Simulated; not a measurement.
**Single-point calculation, with input and output: CdTe**

CdTe (F-43m, 2 atoms in the cell), computed with DFT, PBE, plane waves, PAW, no spin polarisation.

The structure derives from an entry of the Crystallography Open Database. Figures and captions count atoms from 1; the log counts them from 0 in places.

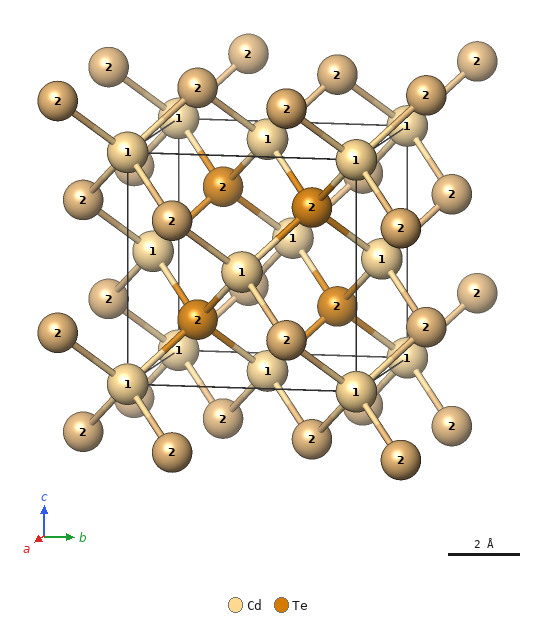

The structure (ball-and-stick view of the cell 4 times as large as that of the calculation, set on its symmetry axes, seen slightly off an axis; neighbours outside the cell are drawn fainter; atoms are numbered from 1 in the order of the input). Near neighbours in the crystal (not all of them lie inside the picture): Cd has 4 Te at 2.90 Å; Te has 4 Cd at 2.90 Å.

### Input file
```yaml
crystal:
  lattice:
    - [0.0, 3.3473466455, 3.3473466455]
    - [3.3473466455, 0.0, 3.3473466455]
    - [3.3473466455, 3.3473466455, 0.0]
  atoms:
    - { symbol: Cd, position: [0.0, 0.0, 0.0] }
    - { symbol: Te, position: [0.25, 0.25, 0.25] }
basis:
  ecutwfc: 420
kpoints:
  mp_grid: { grid: [4, 4, 4] }
hamiltonian:
  xc: pbe
scf:
  occupations: { method: fixed }
output:
  forces: true
  stress: true
  eigenvalues: true
  write_density: true
  write_potential: true
  elf: true
  volumetric_format: npy
```

Machine: 1 thread of Arm Neoverse V1, 24 GiB of memory available, shared host.

Launch command:
```bash
dft run input.yaml --threads 1 --pin off --max-ram 2560MiB --backend cpu --events-out ev --progress --plain --runs-dir out
```

### Log
```
Engine: dft, aarch64-unknown-linux-gnu
Pseudopotentials: kind: paw
Pseudopotential: Cd, paw, valence charge 20, recommended cutoff 420 eV (normal), Cd.paw
Pseudopotential: Te, paw, valence charge 16, recommended cutoff 420 eV (normal), Te.paw
Functional definition: PBE
  parameter kappa = 0.804
  parameter beta = 0.06672455060314922
  exchange = pbe_x(kappa = kappa, mu = beta*pi^2/3)
  correlation = pbe_c(beta = beta)
Crystal: 2 atoms, lattice volume = 75.012 Å³
Basis set: ecut = 420 eV, 1459 PW (Γ), exchange–correlation on 64×64×64 points (8 copies of the dense FFT grid, shifted against one another)
Bands: 22, of which v1, the nominal top of the filled ones, is band 18 counted from 1 (17 counted from 0)
Symmetry: 24 space group operations
Space group: F-43m (ITA 216), of the structure as read, at distance tolerance 4.2e-5 Å
k-points: 8 of 64 (time reversal used)
Non-local potential: Cd, projectors of the file, l = 0: 3, l = 1: 2, l = 2: 2, l = 3: 1
Non-local potential: Te, projectors of the file, l = 0: 2, l = 1: 2, l = 2: 2, l = 3: 2
PAW form: soft (Blöchl's): semilocal exchange-correlation on the pseudo side does not see the compensation charge
PAW one-centre angular grid: Cd, 590 points (default); XC on 64 Gauss nodes
PAW one-centre angular grid: Te, 590 points (default); XC on 64 Gauss nodes
Initial density: superposition of atomic densities (neutral atoms: chi_scale 0, normalization atom), corrected by the library's trained network
Initial wavefunctions: pseudopotential atomic-orbital guess
Functional: x = pbe(κ = 0.804, μ = 0.2195149727645171), c = pbe(β = 0.06672455060314922)
SCF iter   1: F=—  HF=-15235.275635 eV  |F-HF|=—  |Δ(HF+E_count)|=         —  Δρ=7.14e-4  dr2=8.52e-4  ethr=1.77e-3  ⟨swp⟩=4.8  Hψ=684  notcnv=0  defer=12
preconditioner: auto → none  [insulator: Δε(μ)=0.457 eV  Ē_g=10.997 eV  n_scr=14 (ndim 8)  ℏωp=18.2 eV  f_vac=0.214  ε∞_Penn≈3.7]
SCF iter   2: F=—  HF=-15235.275801 eV  |F-HF|=—  |Δ(HF+E_count)|=   1.66e-4  Δρ=3.01e-4  dr2=5.59e-5  ethr=2.37e-6  ⟨swp⟩=3.9  Hψ=477  notcnv=0  defer=12
SCF iter   3: F=—  HF=-15235.275900 eV  |F-HF|=—  |Δ(HF+E_count)|=   9.95e-5  Δρ=1.10e-4  dr2=6.06e-6  ethr=1.55e-7  ⟨swp⟩=2.1  Hψ=323  notcnv=0  defer=12
SCF iter   4: F=—  HF=-15235.275941 eV  |F-HF|=—  |Δ(HF+E_count)|=   4.04e-5  Δρ=4.65e-5  dr2=1.04e-6  ethr=1.68e-8  ⟨swp⟩=2.0  Hψ=258  notcnv=0  defer=15
iter 5 did not close the SCF: its close was put off for the readings that it lacked (scf_convergence_deferred on its scf_iter line)
SCF iter   5: F=-15235.275957 eV  HF=-15235.275956 eV  |F-HF|=9.16e-7  |Δ(HF+E_count)|=   1.55e-5  Δρ=1.01e-5  dr2=5.09e-8  ethr=2.89e-9  ⟨swp⟩=2.1  Hψ=260  notcnv=0  defer=16
SCF iter   6: F=-15235.275957 eV  HF=-15235.275957 eV  |F-HF|=1.06e-8  |Δ(HF+E_count)|=   1.06e-6  Δρ=1.44e-6  dr2=2.11e-9  ethr=1.41e-10  ⟨swp⟩=10.8  Hψ=1313  notcnv=0
SCF 1 converged in 6 iterations: F = -15235.275957 eV  dr2 = 2.11e-9
  greatest PAW one-centre occupation: 1.000 electrons in one spin orbital (limit 2), on the Cd atom at site 0 (counted from 0), in its partial waves of l = 0
```

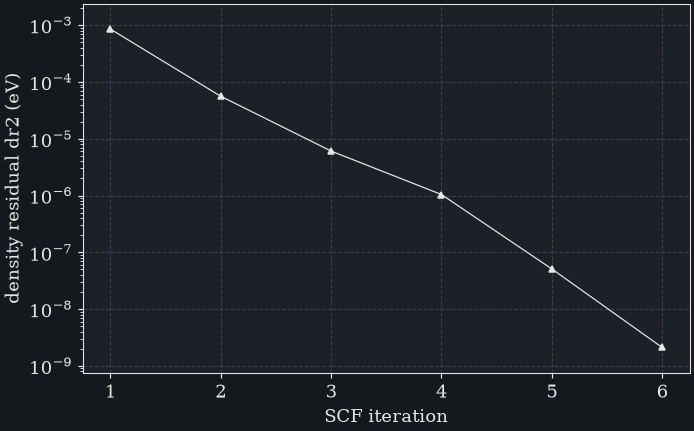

Convergence of the self-consistent field: density residual dr2 against the SCF iteration. The residual falls at every step.

```
SCF converged after 6 iterations
Free energy (F): -15235.275957 eV
Harris-Foulkes:  -15235.275957 eV  (|F-HF|=1.06e-8)
Internal energy: -15235.275957 eV  (E = F + TS)
E sigma→0 (E₀):  -15235.275957 eV
Fermi energy:    6.183741 eV
--- Per-component energies (eV) ---
  E_band       = -827.843826
  E_kinetic    = 684.106369
  E_local      = -5630.115810  (includes V_loc(G=0)·N_el)
  E_nonlocal   = -276.613383
  E_hartree    = 2820.278837
  E_xc         = -300.100891
  E_vxc        = -324.492834  (∫ρ·V_xc dr)
  E_paw        = -8746.262018  (= ΣΔE_a)
  E_vpaw       = -921.288043  (= ΣTr[D̂ρ^β])
  E_aug_tail   = -0.000167  (compensation charges beyond the density's cutoff)
  E_ewald      = -3786.568895
  E_smearing   = -0.000000  (= −TS)
  E_closure    = 0.000000  (closes the sum)
  Σ components = -15235.275957   (vs F -15235.275957, Δ=0.00e0)
--- Forces (eV/Å), atoms counted from 1 ---
  atom   1  Cd     0.00000000    -0.00000000    -0.00000000
  atom   2  Te    -0.00000000     0.00000000     0.00000000
  max |Σ_I F_I| component: 1.60e-16 eV/Å
--- Stress (GPa, compression-positive) ---
       -0.954987       0.000000       0.000000
        0.000000      -0.954987       0.000000
       -0.000000       0.000000      -0.954987
  P = ⅓ Tr σ = -0.9550 GPa (-9.550 kbar)
--- Band table (eV; the first three rows and the last of 8) ---
  k-point 0: bands = ["-95.7681", "-56.8307", "-56.8307", "-56.8307", "-29.6158", "-29.6158", "-29.6158", "-29.6108", "-29.6108", "-4.4758", "-1.8421", "-1.8421", "-1.8421", "-1.6485", "-1.6485", "6.1837", "6.1837", "6.1837", "6.6542", "10.8298", "10.8298", "10.8298"]
  k-point 1: bands = ["-95.7681", "-56.8307", "-56.8307", "-56.8307", "-29.6158", "-29.6157", "-29.6157", "-29.6107", "-29.6107", "-4.3185", "-1.8155", "-1.8155", "-1.6719", "-1.6484", "-1.6484", "3.6961", "5.8315", "5.8315", "7.9870", "11.3239", "11.3239", "11.3610"]
  k-point 2: bands = ["-95.7681", "-56.8307", "-56.8307", "-56.8307", "-29.6158", "-29.6156", "-29.6156", "-29.6107", "-29.6107", "-4.1646", "-1.7948", "-1.7948", "-1.6415", "-1.6415", "-1.3648", "2.2727", "5.5407", "5.5407", "7.8896", "11.3940", "11.3940", "13.1086"]
  k-point 7: bands = ["-95.7681", "-56.8307", "-56.8307", "-56.8307", "-29.6158", "-29.6157", "-29.6154", "-29.6108", "-29.6106", "-4.0711", "-1.7524", "-1.7440", "-1.6691", "-1.6463", "-1.1992", "2.4289", "4.2217", "4.3649", "10.0812", "10.8800", "11.6058", "12.5254"]
```

### Key numbers

```json
{"quantity": "outcome", "value": "converged"}
{"quantity": "space group (tolerance 0.01 Å)", "value": "F-43m (216)"}
{"quantity": "electrons treated", "value": "36"}
{"quantity": "free energy", "value": "−15235.2760 eV"}
{"quantity": "Fermi energy", "value": "6.184 eV"}
{"quantity": "gap on the k-point mesh", "value": "0.47 eV"}
{"quantity": "pressure", "value": "−0.95 GPa"}
{"quantity": "largest force (length of the vector)", "value": "under 0.001 eV/Å"}
{"quantity": "wall time", "value": "2.6 s"}
{"quantity": "peak memory", "value": "0.3 GiB"}
```

### Notes

Settings chosen away from the usual ones: volume x 1.03. These settings are looser than, or depart from, a standard set-up, so the numbers are not reference values for this system.
